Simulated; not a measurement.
## Run report: Si, single-point calculation

The run: single-point calculation of Si (Cm, 8 atoms in the cell). Method and program: DFT PBE+D3(BJ), scalar-relativistic, plane waves, PAW, no spin polarisation.

The structure derives from a Materials Project entry. It belongs to a series of runs on one base structure; here: atom 1 (Si) moved -0.200 A along Cartesian [0 1 0]. Figures and captions count atoms from 1; the log counts them from 0 in places.

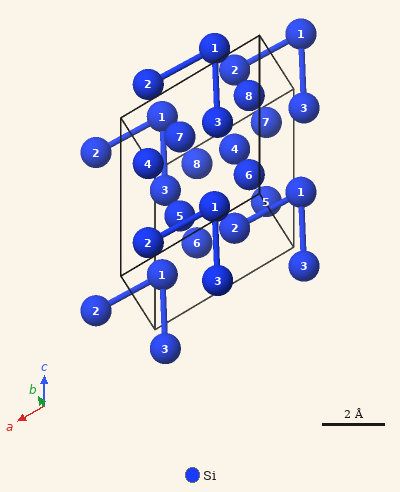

The input geometry (ball-and-stick view of the cell 2 times as large as that of the calculation, set on its symmetry axes, seen at an oblique angle; atoms are numbered from 1 in the order of the input).

## Results in brief

```json
{"quantity": "outcome", "value": "converged"}
{"quantity": "space group (tolerance 0.01 Å)", "value": "Cm (8)"}
{"quantity": "electrons treated", "value": "32"}
{"quantity": "free energy", "value": "−5085.9504 eV"}
{"quantity": "Fermi energy", "value": "11.627 eV"}
{"quantity": "gap on the k-point mesh", "value": "none (metallic)"}
{"quantity": "pressure", "value": "0.55 GPa"}
{"quantity": "largest force (length of the vector)", "value": "0.834 eV/Å"}
{"quantity": "hardware", "value": "1 thread of Intel Xeon @ 2.70GHz, 189 GiB of memory available, shared host"}
{"quantity": "wall time", "value": "4.1 min"}
{"quantity": "peak memory", "value": "2.3 GiB"}
```

## The input
```yaml
crystal:
  lattice:
    - [1.318498669, -2.2837066844, 4.5089914857]
    - [1.318498669, -2.2837066844, -4.5089914857]
    - [2.636997338, 4.5674133688, 0.0]
  atoms:
    - { symbol: Si, position: [0.4802275636, 0.2302275636, 0.1447724364] }
    - { symbol: Si, position: [0.9583333334, 0.7083333334, 0.1666666667] }
    - { symbol: Si, position: [0.4583333334, 0.2083333334, 0.6666666667] }
    - { symbol: Si, position: [0.9583333334, 0.7083333334, 0.6666666667] }
    - { symbol: Si, position: [0.0416666666, 0.2916666666, 0.3333333333] }
    - { symbol: Si, position: [0.5416666666, 0.7916666667, 0.3333333333] }
    - { symbol: Si, position: [0.0416666666, 0.2916666666, 0.8333333333] }
    - { symbol: Si, position: [0.5416666666, 0.7916666667, 0.8333333333] }
basis:
  ecutwfc: 420
kpoints:
  mp_grid: { grid: [16, 16, 16] }
hamiltonian:
  xc: pbe
  dispersion: d3bj
scf:
  occupations: { method: gaussian, width: 0.15 }
output:
  forces: true
  stress: true
  eigenvalues: true
  write_density: true
  write_potential: true
  elf: true
  volumetric_format: npy
```

Run as:
```bash
dft run input.yaml --threads 1 --pin off --max-ram 2560MiB --backend cpu --events-out ev --progress --plain --runs-dir out
```

## The program's output
```
Engine: dft, x86_64-unknown-linux-gnu
Pseudopotentials: kind: paw
Pseudopotential: Si, paw, valence charge 4, recommended cutoff 420 eV (normal), Si.paw
Functional definition: PBE
  parameter kappa = 0.804
  parameter beta = 0.06672455060314922
  exchange = pbe_x(kappa = kappa, mu = beta*pi^2/3)
  correlation = pbe_c(beta = beta)
Crystal: 8 atoms, lattice volume = 108.615 Å³
Basis set: ecut = 420 eV, 2149 PW (Γ), exchange–correlation on 72×72×72 points (8 copies of the dense FFT grid, shifted against one another)
Bands: 24, of which v1, the nominal top of the filled ones, is band 16 counted from 1 (15 counted from 0)
Symmetry: 2 space group operations
Space group: Cm (ITA 8), of the structure as read, at distance tolerance 4.8e-5 Å
k-points: 1098 of 4096 (time reversal used)
Non-local potential: Si, projectors of the file, l = 0: 2, l = 1: 2, l = 2: 2
PAW form: soft (Blöchl's): semilocal exchange-correlation on the pseudo side does not see the compensation charge
PAW one-centre angular grid: Si, 110 points (default); XC on 64 Gauss nodes
Initial density: superposition of atomic densities (neutral atoms: chi_scale 0, normalization atom), corrected by the library's trained network
Initial wavefunctions: pseudopotential atomic-orbital guess
Functional: x = pbe(κ = 0.804, μ = 0.2195149727645171), c = pbe(β = 0.06672455060314922)
SCF iter   1: F=—  HF=-5085.948740 eV  |F-HF|=—  |Δ(HF+E_count)|=         —  Δρ=3.35e-3  dr2=7.18e-3  ethr=1.77e-3  ⟨swp⟩=7.2  Hψ=147995  notcnv=0  defer=8
preconditioner: auto → Kerker (q_TF=auto, 2.226 Å⁻¹)  [metal: Δε(μ)=0.001 eV  Ē_g=8.329 eV  σ=0.150 eV  W_gap=0.00  n_scr=16 (ndim 8)  ℏωp=20.2 eV  f_vac=0.000  D(μ)=3.02/eV (n_scr^D=16)]
SCF iter   2: F=—  HF=-5085.950096 eV  |F-HF|=—  |Δ(HF+E_count)|=   1.36e-3  Δρ=2.03e-3  dr2=2.69e-3  ethr=2.24e-5  ⟨swp⟩=2.0  Hψ=39287  notcnv=0  defer=8
SCF iter   3: F=—  HF=-5085.950469 eV  |F-HF|=—  |Δ(HF+E_count)|=   3.73e-4  Δρ=1.01e-4  dr2=6.63e-6  ethr=8.40e-6  ⟨swp⟩=2.0  Hψ=41854  notcnv=0  defer=8
SCF iter   4: F=—  HF=-5085.950421 eV  |F-HF|=—  |Δ(HF+E_count)|=   4.76e-5  Δρ=4.20e-5  dr2=8.80e-7  ethr=2.07e-8  ⟨swp⟩=2.1  Hψ=40953  notcnv=0  defer=8
iter 5 did not close the SCF: its close was put off for the readings that it lacked (scf_convergence_deferred on its scf_iter line)
SCF iter   5: F=-5085.950422 eV  HF=-5085.950422 eV  |F-HF|=1.73e-9  |Δ(HF+E_count)|=   4.02e-7  Δρ=3.16e-6  dr2=8.85e-9  ethr=2.75e-9  ⟨swp⟩=2.3  Hψ=42124  notcnv=0  defer=8
SCF iter   6: F=-5085.950422 eV  HF=-5085.950422 eV  |F-HF|=1.18e-10  |Δ(HF+E_count)|=  4.31e-10  Δρ=6.85e-7  dr2=4.60e-10  ethr=2.76e-11  ⟨swp⟩=9.3  Hψ=167707  notcnv=0
SCF 1 converged in 6 iterations: F = -5085.950422 eV  dr2 = 4.60e-10
  greatest PAW one-centre occupation: 0.668 electrons in one spin orbital (limit 2), on the Si atom at site 0 (counted from 0), in its partial waves of l = 0
```

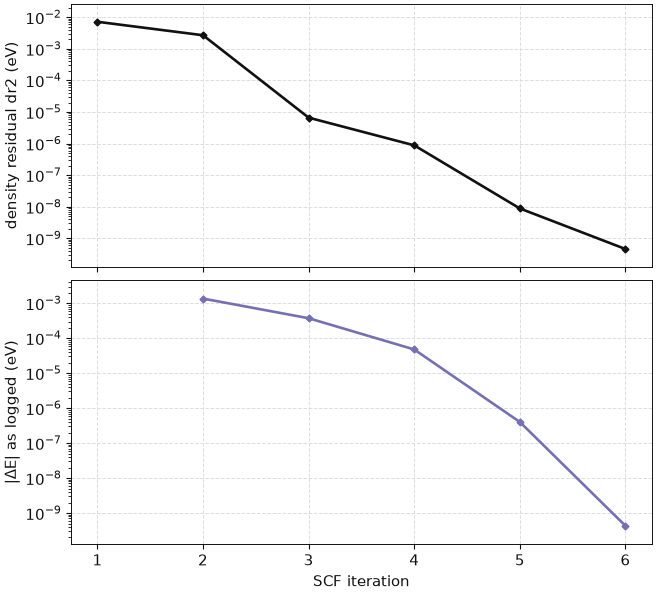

Convergence of the self-consistent field: density residual dr2 and size of the energy change against the SCF iteration. The residual falls at every step.

```
SCF converged after 6 iterations
Free energy (F): -5085.950422 eV
Harris-Foulkes:  -5085.950422 eV  (|F-HF|=1.18e-10)
Internal energy: -5085.916440 eV  (E = F + TS)
E sigma→0 (E₀):  -5085.933431 eV
Entropy (-TS):   -0.033982 eV (-4.248 meV/atom)
Fermi energy:    11.627129 eV
--- Per-component energies (eV) ---
  E_band       = 181.395880
  E_kinetic    = 339.672156
  E_local      = 36.248866  (includes V_loc(G=0)·N_el)
  E_nonlocal   = 203.080801
  E_hartree    = 3.576387
  E_xc         = -452.725273
  E_vxc        = -388.831818  (∫ρ·V_xc dr)
  E_paw        = -4097.981553  (= ΣΔE_a)
  E_vpaw       = -15.926938  (= ΣTr[D̂ρ^β])
  E_aug_tail   = 0.000053  (compensation charges beyond the density's cutoff)
  E_ewald      = -1114.125289
  E_disp       = -3.662588  (pairwise vdW)
  E_smearing   = -0.033982  (= −TS)
  E_closure    = 0.000000  (closes the sum)
  Σ components = -5085.950422   (vs F -5085.950422, Δ=0.00e0)
--- Forces (eV/Å), atoms counted from 1 ---
  atom   1  Si     0.01026637     0.83347213     0.00000000
  atom   2  Si     0.42870922    -0.56141514     0.00000000
  atom   3  Si    -0.42998168    -0.54014317     0.00000000
  atom   4  Si    -0.00766965     0.18457469     0.00000000
  atom   5  Si     0.02881000     0.05823911     0.16472898
  atom   6  Si     0.02881000     0.05823911    -0.16472898
  atom   7  Si    -0.02947216    -0.01648343    -0.05859020
  atom   8  Si    -0.02947216    -0.01648343     0.05859020
  max |Σ_I F_I| component: 1.14e-7 eV/Å
--- Stress (GPa, compression-positive) ---
        0.744307       0.029587       0.000000
        0.029587       1.330261       0.000000
        0.000000       0.000000      -0.429501
  P = ⅓ Tr σ = 0.5484 GPa (5.484 kbar)
--- Band table (eV; the first three rows and the last of 1098) ---
  k-point 0: bands = ["-3.4566", "3.0506", "3.1400", "3.6386", "4.0147", "4.7012", "4.8339", "4.8559", "5.0219", "5.3222", "5.4349", "5.4827", "5.6816", "9.6157", "9.9773", "10.1281", "11.3801", "15.6243", "16.9353", "17.1220", "17.1249", "17.1342", "17.3447", "17.4664"]
  k-point 1: bands = ["-3.4294", "2.5218", "3.1108", "4.0354", "4.2519", "4.5484", "4.6202", "4.7088", "4.8063", "5.6037", "5.6454", "5.7398", "5.8887", "9.0513", "9.6254", "10.7391", "11.7811", "15.6424", "16.3709", "16.5043", "16.5803", "16.6274", "17.4319", "17.4996"]
  k-point 2: bands = ["-3.3480", "1.7828", "3.1796", "4.0818", "4.2604", "4.3331", "4.4388", "4.4947", "5.1436", "6.0700", "6.0865", "6.1920", "6.3242", "8.3418", "8.9971", "11.5907", "12.5565", "15.4197", "15.5667", "15.6613", "15.6998", "15.7777", "17.3868", "17.4012"]
  k-point 1097: bands = ["-0.1665", "0.0152", "0.0962", "0.1601", "1.6641", "1.8546", "7.7407", "7.8626", "8.4566", "8.6182", "8.6575", "8.7770", "8.8356", "9.0317", "12.8216", "12.9106", "13.0158", "13.0772", "13.9014", "13.9476", "14.0207", "14.1211", "14.3705", "14.5528"]
```

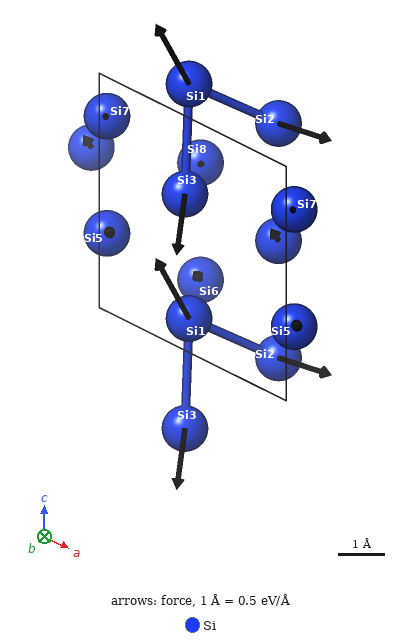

Forces on the atoms as black arrows (ball-and-stick view of the cell of the calculation, along the b axis; atoms are numbered from 1 in the order of the input). The largest act on Si1 (0.83 eV/Å); Si2 (0.71 eV/Å); Si3 (0.69 eV/Å). The geometry is not a stationary point of this energy.

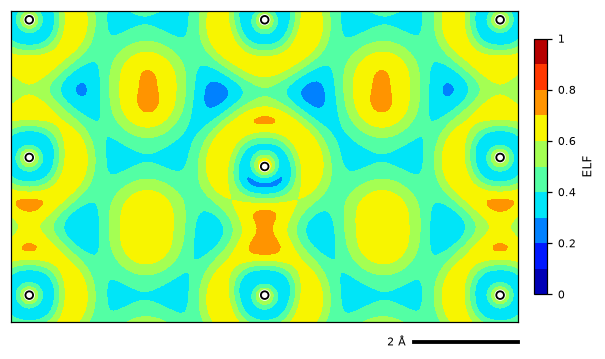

ELF on the (100) plane of the conventional cell. Circles mark the nuclei in the plane (Si). Atoms in the plane: Si. Si–Si (2.47 Å): the ELF peaks at about 0.75 between the atoms (a shared electron pair). In a PAW calculation such maps are meaningful between the atoms, not at the nuclei.
